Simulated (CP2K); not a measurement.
**PH3 (phosphine) at PM6**

Aim: the energy change on altering one bond length of PH3 (phosphine) at PM6, from 2 runs. 

The calculation is run with CP2K 2026.2.

5 further runs of the same task are left out: 3 that didn't finish, 2 set aside as unsound or not needed.

**The experiment to reproduce.**

NIST CCCBDB quotes, for the gas: dipole moment 0.58 D.

The runs below are set against these values where they give the same quantity.

## (1) The system as given

PH3: 4 atoms, total charge 0, spin state singlet. As SMILES, `P`. Geometry: relaxed at PBE0-D4/def2-TZVP.

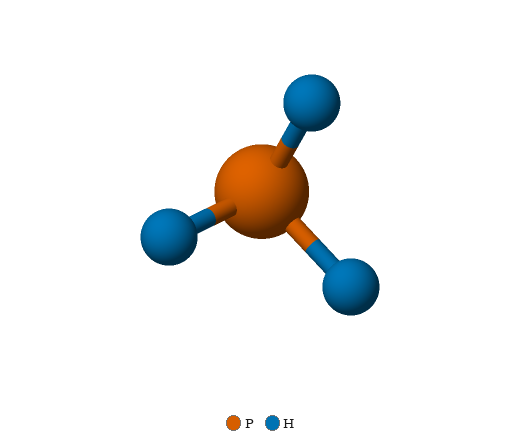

The structure, seen from a chosen angle (phosphorus orange, hydrogen blue).

## (2) The energy at PM6

Contents of job.inp:

```
&GLOBAL
 PROJECT job
 RUN_TYPE ENERGY
 PRINT_LEVEL MEDIUM
&END GLOBAL

&FORCE_EVAL
 METHOD QS
 &DFT
  ! Quickstep
  &QS
   METHOD PM6
   EPS_DEFAULT 1.0E-10
   &SE
    &COULOMB
     CUTOFF [angstrom] 50
     RC_RANGE [angstrom] 0
    &END COULOMB
    &EXCHANGE
     CUTOFF [angstrom] 50
     RC_RANGE [angstrom] 0
    &END EXCHANGE
   &END SE
  &END QS
  &POISSON
   PERIODIC NONE
   POISSON_SOLVER ANALYTIC
  &END POISSON
  &SCF
   SCF_GUESS ATOMIC
   EPS_SCF 1.0E-06
   MAX_SCF 80
   ADDED_MOS 8
   &DIAGONALIZATION
    ALGORITHM STANDARD
   &END DIAGONALIZATION
   &MIXING
    METHOD DIRECT_P_MIXING
    ALPHA 0.4
   &END MIXING
  &END SCF
  ! extra output
  &PRINT
   &MOMENTS
    PERIODIC F
    REFERENCE COM
    MAX_MOMENT 1
   &END MOMENTS
   &MO ON
    ENERGIES T
    OCCUPATION_NUMBERS T
    NDIGITS 6
    &EACH
     QS_SCF 0
    &END EACH
    ADD_LAST NUMERIC
   &END MO
   &HIRSHFELD OFF
   &END HIRSHFELD
  &END PRINT
 &END DFT
 &SUBSYS
  ! box in angstrom
  &CELL
   ABC 11.6 11.7 11.7
   PERIODIC NONE
  &END CELL
  &COORD
   P      0.346000    -0.326500    -0.332800
   H      0.630900    -0.034000     1.027000
   H     -1.005500    -0.663000    -0.057200
   H      0.028700     1.023500    -0.636900
  &END COORD
  &TOPOLOGY
   &CENTER_COORDINATES
   &END CENTER_COORDINATES
  &END TOPOLOGY
 &END SUBSYS
&END FORCE_EVAL
```

On the command line:

```sh
OMP_NUM_THREADS=1 cp2k.psmp -i job.inp > job.out 2>&1
```

Log:

```text
CP2K| version string:                                       CP2K version 2026.2
[...]
 GLOBAL| Method name                                                        CP2K
[...]
 GLOBAL| Run type                                                         ENERGY
[...]
                             - Atoms:                                          4
[...]
                             - Spherical basis functions:                     12
[...]
 Number of electrons:                                                          8
[...]
     1 P_Mix/Diag. 0.40E+00    0.0     0.88221048        -4.8008831355 -4.80E+00
[...]
    14 DIIS/Diag.  0.67E-07    0.0     0.00000004        -6.7299454726 -1.42E-12
  *** SCF run converged in    14 steps ***
  Core-core repulsion energy [eV]:                            148.31773063068215
  Core Hamiltonian energy [eV]:                              -286.01581062321856
  Two-electron integral energy [eV]:                          -90.86609919074530
  Electronic energy [eV]:                                    -331.44886021859122
  Total energy [eV]:                                         -183.13112958790907
  Atomic reference energy [eV]:                               183.46390123795041
  Heat of formation [kcal/mol]:                                 7.67389716087954
[...]
 SE_DIPOLE| Moment [Debye]          1.15890348      -1.09377902      -1.11460101
 SE_DIPOLE| Derivative [a.u.]       0.00000000       0.00000000       0.00000000
 ENERGY| Total FORCE_EVAL ( QS ) energy [hartree]             -6.729945472574176
[...]
```

Wall time 0.74 s (1 thread of AMD EPYC 9R45 (Zen 5), shared host); peak memory 0.19 GiB.

## (3) The distorted shape

Contents of job.inp:

```
&GLOBAL
   PROJECT job
   RUN_TYPE ENERGY
   PRINT_LEVEL MEDIUM
&END
&FORCE_EVAL
   METHOD QS
   &DFT
      CHARGE 0
      MULTIPLICITY 1
      &QS
         METHOD PM6
         EPS_DEFAULT 1.0E-10
         &SE
            &COULOMB
               CUTOFF [angstrom] 50
               RC_RANGE [angstrom] 0
            &END
            &EXCHANGE
               CUTOFF [angstrom] 50
               RC_RANGE [angstrom] 0
            &END
         &END
      &END
      # isolated system
      &POISSON
         PERIODIC NONE
         POISSON_SOLVER ANALYTIC
      &END
      # SCF settings
      &SCF
         SCF_GUESS ATOMIC
         EPS_SCF 1.0E-06
         MAX_SCF 80
         ADDED_MOS 8
         &DIAGONALIZATION
            ALGORITHM STANDARD
         &END
         &MIXING
            METHOD DIRECT_P_MIXING
            ALPHA 0.4
         &END
      &END
      # extra output
      &PRINT
         &MOMENTS
            PERIODIC F
            REFERENCE COM
            MAX_MOMENT 1
         &END
         &MO ON
            ENERGIES T
            OCCUPATION_NUMBERS T
            NDIGITS 6
            &EACH
               QS_SCF 0
            &END
            ADD_LAST NUMERIC
         &END
         &HIRSHFELD OFF
         &END
      &END
   &END
   # atoms, cell and kinds
   &SUBSYS
      &CELL
         ABC [angstrom] 11.6 12.4 11.8
         PERIODIC NONE
      &END
      &COORD
         P      0.504648    -1.001493    -0.180752
         H      0.789548    -0.708993     1.179048
         H     -0.846852    -1.337993     0.094848
         H      0.028700     1.023500    -0.636900
      &END
      &TOPOLOGY
         &CENTER_COORDINATES
         &END
      &END
   &END
&END
```

On the command line:

```sh
OMP_NUM_THREADS=1 cp2k.psmp job.inp > job.out
```

Log:

```text
CP2K| version string:                                       CP2K version 2026.2
[...]
 GLOBAL| Method name                                                        CP2K
[...]
 GLOBAL| Run type                                                         ENERGY
[...]
                             - Atoms:                                          4
[...]
                             - Spherical basis functions:                     12
[...]
 Number of electrons:                                                          8
[...]
     1 P_Mix/Diag. 0.40E+00    0.0     0.88120652        -4.9832016122 -4.98E+00
[...]
    15 DIIS/Diag.  0.99E-07    0.0     0.00000018        -6.6325195141 -3.35E-12
  *** SCF run converged in    15 steps ***
  Core-core repulsion energy [eV]:                            132.64209637699599
  Core Hamiltonian energy [eV]:                              -281.06735260799394
  Two-electron integral energy [eV]:                          -64.10955640666226
  Electronic energy [eV]:                                    -313.12213081132506
  Total energy [eV]:                                         -180.48003443432904
  Atomic reference energy [eV]:                               183.46390123795041
  Heat of formation [kcal/mol]:                                68.80960860069804
[...]
 SE_DIPOLE| Moment [Debye]          1.23312032      -1.12079920      -1.21099737
 SE_DIPOLE| Derivative [a.u.]       0.00000000       0.00000000       0.00000000
 ENERGY| Total FORCE_EVAL ( QS ) energy [hartree]             -6.632519514101974
[...]
```

Run time: 0.74 s. Hardware: 1 thread of AMD EPYC 9R45 (Zen 5), shared host; peak memory 0.19 GiB.

## (4) Summary of results

Level: PM6.

```
                                                         quantity          value
                                        first shape: total energy    -6.72995 Eh
                                       first shape: dipole moment         1.94 D
                                         first shape: HOMO energy      -10.19 eV
                                         first shape: LUMO energy        4.03 eV
                                       first shape: HOMO–LUMO gap       14.21 eV
                                   first shape: heat of formation   7.7 kcal/mol
                                    distorted shape: total energy    -6.63252 Eh
                                   distorted shape: dipole moment         2.06 D
                                     distorted shape: HOMO energy       -9.58 eV
                                     distorted shape: LUMO energy        0.52 eV
                                   distorted shape: HOMO–LUMO gap       10.10 eV
                               distorted shape: heat of formation  68.8 kcal/mol
energy change with the P1–H4 bond stretched from 1.420 to 2.130 Å       2.651 eV
```

What this shows: One bond (distorted shape) is far stretched, which a spin-restricted single reference describes badly. With the P1–H4 bond stretched from 1.420 to 2.130 Å the energy rises by 2.65 eV (256 kJ/mol). The first shape isn't relaxed at this level, so the change isn't measured from a minimum. A restricted reference can't describe the breaking bond well at this length. Experiment gives 0.58 D for the dipole moment (NIST CCCBDB), so the computed value is 1.36 D (235 %) too high.
